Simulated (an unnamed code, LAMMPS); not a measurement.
## Al2O3 with crystalline order left by the classical run (155 atoms): cost and accuracy of settings

Aim: see how far forces, energy, pressure and gap of Al2O3 with crystalline order left by the classical run (155 atoms) move when the settings change, and what each change costs. A setting counts as converged where the r.m.s. difference of forces stays under 1 % of the r.m.s. force.

Main program and level: unnamed code; Kohn-Sham DFT, PBE, PAW (set soft_2), plane waves.

**What experiment says.** The mean number of oxygen atoms around aluminium in anodized alumina glass was determined from the peak areas of a solid-state aluminium NMR spectrum (“Structure of alumina glass”, 2022, PMC8752723): number of O about Al 4.73.

**1. The structure**

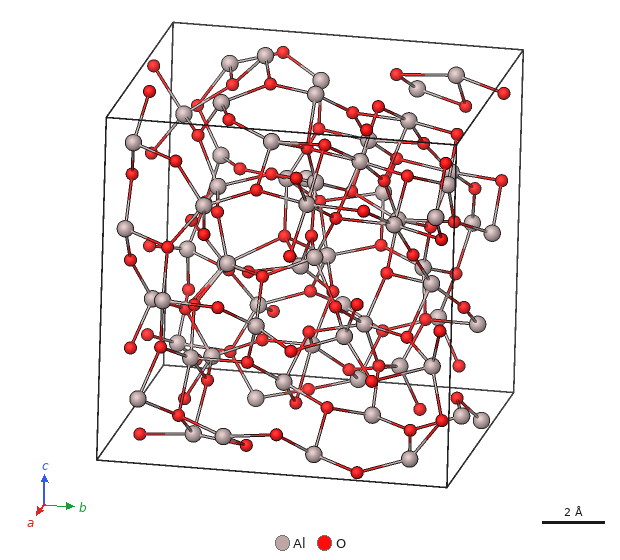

Start, viewed slightly off an axis; aluminium light grey, oxygen red. Bonds to atoms that aren't drawn are left out. Some periodic images of atoms are drawn too.

The cell holds 155 atoms: 62 Al and 93 O. Its edges and angles: a = 11.604 Å, b = 11.604 Å, c = 11.604 Å, α = 90.0°, β = 90.0°, γ = 90.0°. 155 atoms (62 Al, 93 O) placed at random at 3.36 g/cm³, melted at 5000 K for 10 ps at fixed volume with the Morse and Coulomb pair potential with partial charges (Pedone, Malavasi, Menziani, Cormack and Segre, J. Phys. Chem. B 110, 11780 (2006)). Quenched from 5000 K to 300 K at 20 K/ps and fixed volume, held 5 ps, then minimised at fixed cell.

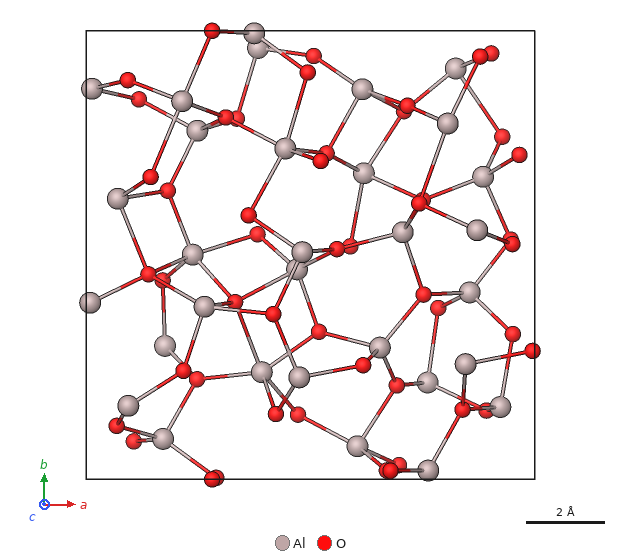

A slice 6 Å thick through the middle of the cell. Bonds to atoms that aren't drawn are left out.

What the set-up can't give: The quench rate of 20 K/ps far exceeds what a furnace or splat quench reaches, so expect more defects and frozen-in strain than in a real sample. The starting topology of bonds comes from the classical model, and needn't be the one that DFT or experiment would give. Sampling is at Γ alone, for a cell whose shortest periodic width is 12 Å.

**2. How the cell was made**

A classical potential supplies the starting structure, since it reaches far longer times than DFT.

This step: classical MD, Morse and Coulomb pair potential with partial charges (Pedone, Malavasi, Menziani, Cormack and Segre, J. Phys. Chem. B 110, 11780 (2006)) (LAMMPS 22 Jul 2025 - Update 4).

Contents of in.lmp:

```
# melt-quench of Al62O93
units metal
atom_style charge
boundary p p p
region box block 0 11.6041 0 11.6041 0 11.6041
create_box 2 box
mass 1 26.9815   # Al
mass 2 15.9990   # O
create_atoms 1 random 62 207889 NULL overlap 1.5 maxtry 2000
create_atoms 2 random 93 207896 NULL overlap 1.5 maxtry 2000
pair_style hybrid/overlay pedone 5.5 coul/long 8.0
pair_coeff * * coul/long
pair_coeff 1 2 pedone 0.361581 1.900442 2.164818 0.9   # Al-O
pair_coeff 2 2 pedone 0.042395 1.379316 3.618701 22   # O-O
set type 1 charge 1.8
set type 2 charge -1.2
kspace_style pppm 1.0e-4
neigh_modify delay 0 every 1 check yes
thermo_style custom step time temp pe press density
thermo_modify norm yes
timestep 0.002
thermo 100
min_style cg
minimize 1e-4 1e-4 200 2000
reset_timestep 0
velocity all create 5000 207890 mom yes dist gaussian
fix lim all nve/limit 0.05
fix lan all langevin 5000 5000 0.2 207891 zero yes
thermo 500
run 1000 post no
unfix lim
unfix lan
thermo 833
fix md all nvt temp 5000 5000 0.2
run 5000 post no
unfix md
thermo 11750
fix md all nvt temp 5000 300 0.2
run 117500 post no
unfix md
thermo 1250
fix md all nvt temp 300 300 0.2
run 2500 post no
unfix md
thermo 100
min_style cg
minimize 0 1e-3 2000 20000
write_dump all custom glass.dump id type xs ys zs modify sort id
```

Run with:

```sh
lmp -in in.lmp -log none -nocite
```

Numbers of over 12 decimals in the logs are rounded to 6 here.

The log of the run:

```text
LAMMPS (22 Jul 2025 - Update 4)
Created orthogonal box = (0 0 0) to (11.6041 11.6041 11.6041)
Created 62 atoms
Created 93 atoms
PPPM initialization ...
  G vector (1/distance) = 0.37656492
  grid = 12 12 12
  estimated relative force accuracy = 7.7662728e-05
   Step          Time           Temp          PotEng         Press         Density
         0   0              0             -1.8837929      987064.43      3.3589705
        75   0.15           0             -13.522055     -12886.412      3.3589705
Minimization stats:
  Stopping criterion = energy tolerance
  Energy initial, next-to-last, final =
      -1.8837928530213  -13.5207729359245  -13.5220545164844
  Force two-norm initial, final = 389.7512 2.3562433
  Iterations, force evaluations = 75 90
   Step          Time           Temp          PotEng         Press         Density
         0   0              5000          -13.522055      55149.792      3.3589705
       500   1              1987.8271     -13.239698      22592.187      3.3589705
      1000   2              2073.496      -13.194868      52591.729      3.3589705
   Step          Time           Temp          PotEng         Press         Density
[... 2 lines left out ...]
      2499   4.998          4832.4415     -12.771644      142792.59      3.3589705
      3332   6.664          5224.2457     -12.819964      136608.42      3.3589705
      4165   8.33           5008.4978     -12.75288       156718.81      3.3589705
      4998   9.996          4721.2567     -12.758439      165922.91      3.3589705
      5831   11.662         4688.1113     -12.751488      204966.24      3.3589705
[... 1 line left out ...]
   Step          Time           Temp          PotEng         Press         Density
[... 12 lines left out ...]
   Step          Time           Temp          PotEng         Press         Density
[... 2 lines left out ...]
    125000   250            308.36767     -13.618465     -104421.14      3.3589705
    126000   252            303.05116     -13.612598     -107241.28      3.3589705
   Step          Time           Temp          PotEng         Press         Density
    126000   252            303.05116     -13.612598     -107241.28      3.3589705
    126015   252.03         303.05116     -13.652664     -114708.29      3.3589705
Minimization stats:
  Stopping criterion = linesearch alpha is zero
  Energy initial, next-to-last, final =
     -13.6125980469525  -13.6526641389111  -13.6526641389111
  Force two-norm initial, final = 15.001312 0.50415502
  Iterations, force evaluations = 15 61
```

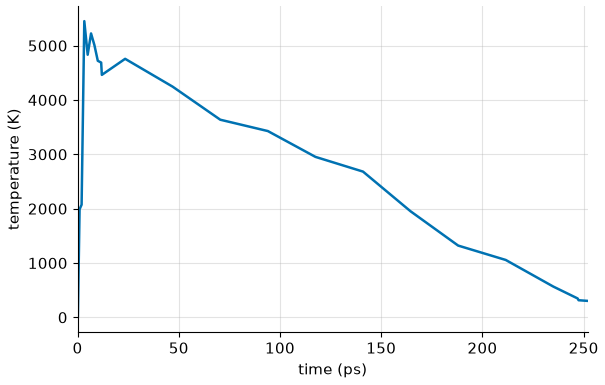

Temperature, plotted against time.

**3. Plane-wave single point**

The first run fixes the reference, at a cutoff of 420 eV.

Contents of input.yaml:

```yaml
crystal:
  lattice:
    - [11.6041, 0.0, 0.0]
    - [0.0, 11.6041, 0.0]
    - [0.0, 0.0, 11.6041]
  atoms:
    - { symbol: Al, position: [0.65499, 0.2939, 0.50163] }
    - { symbol: Al, position: [0.72357, 0.22273, 0.01758] }
    - { symbol: Al, position: [0.77202, 0.03779, 0.86618] }
    - { symbol: Al, position: [0.65736, 0.97354, 0.11189] }
    - { symbol: Al, position: [0.00908, 0.39387, 0.57835] }
    - { symbol: Al, position: [0.48205, 0.50672, 0.70734] }
    - { symbol: Al, position: [0.48673, 0.23284, 0.91953] }
    - { symbol: Al, position: [0.20288, 0.84809, 0.97004] }
    - { symbol: Al, position: [0.17599, 0.29775, 0.24795] }
    - { symbol: Al, position: [0.01322, 0.87108, 0.48796] }
    - { symbol: Al, position: [0.96584, 0.10639, 0.17744] }
    - { symbol: Al, position: [0.76277, 0.01977, 0.61092] }
    - { symbol: Al, position: [0.99412, 0.94558, 0.7825] }
    - { symbol: Al, position: [0.26401, 0.38502, 0.64823] }
    - { symbol: Al, position: [0.28947, 0.0911, 0.81997] }
    - { symbol: Al, position: [0.37488, 0.99455, 0.56854] }
    - { symbol: Al, position: [0.21413, 0.84328, 0.69023] }
    - { symbol: Al, position: [0.41101, 0.98545, 0.03117] }
    - { symbol: Al, position: [0.88511, 0.67472, 0.38338] }
    - { symbol: Al, position: [0.0941, 0.44347, 0.8922] }
    - { symbol: Al, position: [0.43076, 0.75844, 0.89297] }
    - { symbol: Al, position: [0.84615, 0.25706, 0.71993] }
    - { symbol: Al, position: [0.92353, 0.16142, 0.45703] }
    - { symbol: Al, position: [0.47176, 0.49833, 0.96088] }
    - { symbol: Al, position: [0.61604, 0.86978, 0.47794] }
    - { symbol: Al, position: [0.48096, 0.22514, 0.17716] }
    - { symbol: Al, position: [0.04834, 0.51472, 0.23071] }
    - { symbol: Al, position: [0.47532, 0.22754, 0.67135] }
    - { symbol: Al, position: [0.70596, 0.5511, 0.55415] }
    - { symbol: Al, position: [0.23774, 0.50114, 0.42482] }
    - { symbol: Al, position: [0.44422, 0.73765, 0.60638] }
    - { symbol: Al, position: [0.64992, 0.66316, 0.82775] }
    [... 117 atom lines left out ...]
    - { symbol: O, position: [0.626, 0.28127, 0.91226] }
    - { symbol: O, position: [0.9591, 0.50265, 0.1029] }
    - { symbol: O, position: [0.51918, 0.32912, 0.44228] }
    - { symbol: O, position: [0.55922, 0.51347, 0.57315] }
    - { symbol: O, position: [0.67862, 0.01951, 0.74731] }
    - { symbol: O, position: [0.83589, 0.17147, 0.84077] }
kpoints:
  mp_grid: { grid: [1, 1, 1] }
hamiltonian:
  xc: pbe
scf:
  occupations: { method: fixed }
output:
  forces: true
  stress: true
  populations: true
  dos:
    method: { smearing: { sigma: 0.08 } }
    de: 0.1
    projected: { site_lists: { Al: [Al], O: [O] } }
  eigenvalues: true
  write_density: true
  write_potential: true
  volumetric_format: npy
```

Run with:

```sh
dft run input.yaml --threads 4 --pin off --max-ram 8192MiB --backend cpu --events-out ev --progress --plain --runs-dir out
```

The log of the run:

```text
Engine: dft, aarch64-unknown-linux-gnu
Pseudopotentials: kind: paw
Pseudopotential: Al, paw, valence charge 3, recommended cutoff 420 eV (normal), Al.paw
Pseudopotential: O, paw, valence charge 6, recommended cutoff 420 eV (normal), O.paw
[... 5 lines on functional and potentials left out ...]
Crystal: 155 atoms, lattice volume = 1562.552 Å³
Basis set: ecut = 420 eV, 30647 PW (Γ), exchange–correlation on 160×160×160 points (8 copies of the dense FFT grid, shifted against one another)
Bands: 527, of which v1, the nominal top of the filled ones, is band 372 counted from 1 (371 counted from 0)
Symmetry: 1 space group operations
Space group: P1 (ITA 1), of the structure as read, at distance tolerance 1.2e-4 Å
k-points: 1
[... 5 lines on functional and potentials left out ...]
Initial density: superposition of atomic densities (neutral atoms: chi_scale 0, normalization atom), corrected by the library's trained network
Initial wavefunctions: pseudopotential atomic-orbital guess
Functional: x = pbe(κ = 0.804, μ = 0.219515), c = pbe(β = 0.066725)
SCF iter   1: F=—  HF=-86307.099632 eV  |F-HF|=—  |Δ(HF+E_count)|=         —  Δρ=2.18e-3  dr2=8.53e-2  ethr=1.77e-3  ⟨swp⟩=5.0  Hψ=1894  notcnv=0  defer=152
preconditioner: auto → Resta (q_TF=auto, 2.411 Å⁻¹)  ε∞=3.6  [insulator: Δε(μ)=3.669 eV  Ē_g=15.925 eV  n_scr=364 (ndim 8)  ℏωp=25.6 eV  f_vac=0.002  ε∞_Penn≈3.6]
SCF iter   2: F=—  HF=-86307.099536 eV  |F-HF|=—  |Δ(HF+E_count)|=   9.58e-5  Δρ=1.17e-3  dr2=2.04e-2  ethr=1.15e-5  ⟨swp⟩=2.0  Hψ=981  notcnv=0  defer=153
SCF iter   3: F=—  HF=-86307.104955 eV  |F-HF|=—  |Δ(HF+E_count)|=   5.42e-3  Δρ=4.94e-4  dr2=4.76e-3  ethr=2.75e-6  ⟨swp⟩=2.0  Hψ=668  notcnv=0  defer=153
SCF iter   4: F=—  HF=-86307.104918 eV  |F-HF|=—  |Δ(HF+E_count)|=   3.78e-5  Δρ=1.34e-4  dr2=2.43e-4  ethr=6.39e-7  ⟨swp⟩=2.0  Hψ=671  notcnv=0  defer=153
SCF iter   5: F=—  HF=-86307.104940 eV  |F-HF|=—  |Δ(HF+E_count)|=   2.22e-5  Δρ=7.50e-5  dr2=6.72e-5  ethr=3.26e-8  ⟨swp⟩=2.0  Hψ=677  notcnv=0  defer=148
SCF iter   6: F=—  HF=-86307.105094 eV  |F-HF|=—  |Δ(HF+E_count)|=   1.54e-4  Δρ=1.90e-5  dr2=4.52e-6  ethr=9.03e-9  ⟨swp⟩=3.0  Hψ=842  notcnv=0  defer=148
SCF iter   7: F=—  HF=-86307.105096 eV  |F-HF|=—  |Δ(HF+E_count)|=   1.42e-6  Δρ=5.95e-6  dr2=4.59e-7  ethr=6.08e-10  ⟨swp⟩=2.0  Hψ=677  notcnv=0  defer=148
SCF iter   8: F=—  HF=-86307.105096 eV  |F-HF|=—  |Δ(HF+E_count)|=   3.71e-7  Δρ=4.37e-6  dr2=2.27e-7  ethr=1.34e-11  ⟨swp⟩=21.0  Hψ=4598  notcnv=0
SCF iter   9: F=-86307.105096 eV  HF=-86307.105096 eV  |F-HF|=4.25e-9  |Δ(HF+E_count)|=   3.27e-8  Δρ=7.15e-7  dr2=6.71e-9  ethr=1.34e-11  ⟨swp⟩=6.0  Hψ=2734  notcnv=0
SCF 1 converged in 9 iterations: F = -86307.105096 eV  dr2 = 6.71e-9
  greatest PAW one-centre occupation: 0.864 electrons in one spin orbital (limit 2), on the O atom at site 151 (counted from 0), in its partial waves of l = 0
SCF converged after 9 iterations
Free energy (F): -86307.105096 eV
Harris-Foulkes:  -86307.105096 eV  (|F-HF|=4.25e-9)
Internal energy: -86307.105096 eV  (E = F + TS)
E sigma→0 (E₀):  -86307.105096 eV
Fermi energy:    6.488327 eV
--- Per-component energies (eV) ---
  E_band       = -399.000439
  E_kinetic    = 18169.156923
  E_local      = -35463.596277  (includes V_loc(G=0)·N_el)
  E_nonlocal   = 5050.513133
  E_hartree    = 13087.607751
  E_xc         = -9446.441311
  E_vxc        = -10713.117308  (∫ρ·V_xc dr)
  E_paw        = -43738.767299  (= ΣΔE_a)
  E_vpaw       = -3617.403930  (= ΣTr[D̂ρ^β])
  E_aug_tail   = 0.234344  (compensation charges beyond the density's cutoff)
  E_ewald      = -33965.812359
  E_smearing   = -0.000000  (= −TS)
  E_closure    = 0.000000  (closes the sum)
  Σ components = -86307.105096   (vs F -86307.105096, Δ=0.00e0)
--- Forces (eV/Å), atoms counted from 1 ---
  atom   1  Al    -0.45490030     0.19668244     0.08068227
  atom   2  Al    -0.30528662     0.18690104     0.16090830
  atom   3  Al    -0.18665614    -0.26993890    -0.14745606
  atom   4  Al    -0.04725490     0.07343127    -0.33723368
  atom   5  Al    -0.28311810     0.00986413    -0.13897986
  atom   6  Al    -0.25673441     0.25412429    -0.02106572
  atom   7  Al    -0.27934324     0.18796434     0.66112290
  atom   8  Al     0.29548888    -0.52542055     0.03681679
  atom   9  Al    -0.41874029     0.19663541    -0.22073725
  atom  10  Al     0.06662609    -0.62609288    -0.49893190
  atom  11  Al     0.24097378     0.51550930     0.01812870
  atom  12  Al     0.06150841    -1.09281897     0.53515402
  atom  13  Al    -0.64035051    -0.09729833    -0.11521915
  atom  14  Al    -0.07750855     0.37885253     0.27391663
[...]
atom 154  O     -0.32726414     0.71933181    -0.38294272
  atom 155  O      0.37224415     0.20681108     0.84464615
  max |Σ_I F_I| component: 7.87e-5 eV/Å
--- Stress (GPa, compression-positive) ---
        5.173323      -0.535935       2.274453
       -0.535922       0.826075      -2.324135
        2.274453      -2.324117      -1.043702
  P = ⅓ Tr σ = 1.6519 GPa (16.519 kbar)
--- Band table (eV) ---
  k-point 0: bands = ["-13.0046", "-12.7842", "-12.6689", "-12.6112", [... 511 levels ...], "17.5705", "17.6107", "17.6177", "17.6566", "17.7033", "17.7513", "17.7553", "17.7626", "17.7860", "17.8335", "17.8442", "17.8721"]
--- Löwdin populations: 155 sites ---
  site symbol       q [e]
     0     Al      1.6424
     1     Al      1.6965
     2     Al      1.6399
[...]
154      O      6.8447
  spilling = 0.008177 (of n_electrons = 744.000000)
```

Elapsed: 58 s, on 4 threads of Arm Neoverse V1, shared host; peak memory 2.3 GiB.

Read from the output:

```
free energy                                      : -86307.1051 eV
free energy per atom                             : -556.8200 eV/atom
SCF cycles                                       : 9
pressure                                         : 1.652 GPa
r.m.s. force component                           : 0.4072 eV/Å
longest force                                    : 1.614 eV/Å
Fermi energy                                     : 6.488 eV
gap (highest filled to lowest empty level) : 3.58 eV
spilling of the projection                       : 0.008177
```

The r.m.s. force component of 0.41 eV/Å and the pressure of 1.7 GPa set the scale for the differences below.

**4. R2SCAN+rVV10 (500 eV)**

The model changes to r2SCAN+rVV10: the semilocal functional is swapped along with the treatment of dispersion, so the differences belong to both. Besides, the cutoff goes from 420 to 500 eV.

This step: Kohn-Sham DFT, r2SCAN+rVV10, PAW (set soft_2), plane waves (unnamed code).

input.yaml: that of step 3 with these lines changed.

```diff
@@ -10,3 +10,4 @@
 hamiltonian:
-  xc: pbe
+  xc: r2scan
+  dispersion: rvv10
 scf:
@@ -22,4 +23 @@
   eigenvalues: true
-  write_density: true
-  write_potential: true
-  volumetric_format: npy
```

The log of the run:

```text
[...]
Crystal: 155 atoms, lattice volume = 1562.552 Å³
Basis set: ecut = 500 eV, 39607 PW (Γ), exchange–correlation on 384×384×384 points (64 copies of the dense FFT grid, shifted against one another)
Bands: 527, of which v1, the nominal top of the filled ones, is band 372 counted from 1 (371 counted from 0)
Symmetry: 1 space group operations
[...]
k-points: 1
[... 3 lines on functional and potentials left out ...]
rVV10 density: all electrons in the spheres
[...]
SCF iter   1: F=—  HF=-86571.131665 eV  |F-HF|=—  |Δ(HF+E_count)|=         —  Δρ=6.90e-3  dr2=7.50e-1  dr2_τ=8.88e0  ethr=1.77e-3  ⟨swp⟩=5.0  Hψ=1866  notcnv=0  defer=151
[...]
SCF iter   8: F=—  HF=-86576.846264 eV  |F-HF|=—  |Δ(HF+E_count)|=   2.82e-7  Δρ=4.36e-6  dr2=2.39e-7  dr2_τ=2.63e-8  ethr=2.59e-10  ⟨swp⟩=2.0  Hψ=704  notcnv=0  defer=148
SCF iter   9: F=-86576.846264 eV  HF=-86576.846264 eV  |F-HF|=1.67e-8  |Δ(HF+E_count)|=   6.80e-9  Δρ=1.55e-6  dr2=2.88e-8  dr2_τ=4.56e-9  ethr=1.34e-11  ⟨swp⟩=17.0  Hψ=3266  notcnv=0
SCF 1 converged in 9 iterations: F = -86576.846264 eV  dr2 = 2.88e-8
[...]
SCF converged after 9 iterations
Free energy (F): -86576.846264 eV
[...]
Internal energy: -86576.846264 eV  (E = F + TS)
E sigma→0 (E₀):  -86576.846264 eV
Fermi energy:    6.089590 eV
[...]
Σ components = -86576.846264   (vs F -86576.846264, Δ=0.00e0)
--- Forces (eV/Å), atoms counted from 1 ---
  atom   1  Al    -0.54705065     0.22317690     0.00490818
  atom   2  Al    -0.33262000     0.20616944     0.22235996
  atom   3  Al    -0.18377140    -0.15844942    -0.09456325
  atom   4  Al    -0.12702652     0.02515037    -0.34376758
[...]
atom 155  O      0.29868971     0.13880239     0.73470719
  max |Σ_I F_I| component: 6.08e-5 eV/Å
--- Stress (GPa, compression-positive) ---
       -1.688149      -0.543737       2.111173
       -0.543739      -5.922272      -2.255831
        2.111206      -2.255874      -8.327013
  P = ⅓ Tr σ = -5.3125 GPa (-53.125 kbar)
--- Band table (eV) ---
[...]
--- Löwdin populations: 155 sites ---
  site symbol       q [e]
     0     Al      1.5952
     1     Al      1.6388
     2     Al      1.5905
[...]
154      O      6.8778
  spilling = 0.008539 (of n_electrons = 744.000000)
```

Wall time 3.3 min (4 threads); peak memory 5.5 GiB; 13 min of CPU time.

Keys that differ from the reference: hamiltonian.dispersion = "rvv10" and hamiltonian.xc = "r2scan".

Forces differ from the reference by 56 meV/Å r.m.s., 14 % of their size; the pressure by -7.0 GPa and the gap by +0.69 eV. It took 3.3 min and 9 cycles; the reference's time can't be set against it, since the two runs asked for unlike analyses.

[end of part 1 of 4]

[Logs are printed without paths, hosts, clocks, repeated set-up lines and the standing remarks that a program may print on its own settings, such as how far it seeks lower states.]

[Hosts, paths, dates, database ids (printed as entryN), source tags and the programs' standing remarks are cut or masked in the printed files.]
